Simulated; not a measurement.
# Vibrational modes of RbLuSe₂

RbLuSe₂, trigonal, space group R3̄m (No. 166). Drawn are two of the zone-centre modes. The arrows give direction and relative size of each atom's displacement. Modes computed with PBEsol by linear response, at the computed lattice constants.

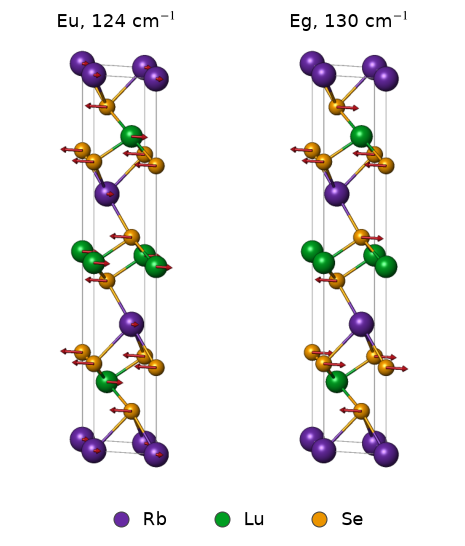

The Eu mode at 124 cm⁻¹ is twofold, so the motion can also point elsewhere; in it Se has 60 % of the kinetic energy. The Eg mode at 130 cm⁻¹ is twofold, so the motion can also point elsewhere; in it the Rb atom and the Lu atom stay at rest and the Se atoms move.

Cost of the run (DFPT phonons, PBEsol, RbLuSe2, 4 atoms, k-mesh 9×9×9, cutoff 420 eV): 4.7 min of wall time on 4 threads of Arm Neoverse V2, shared host.
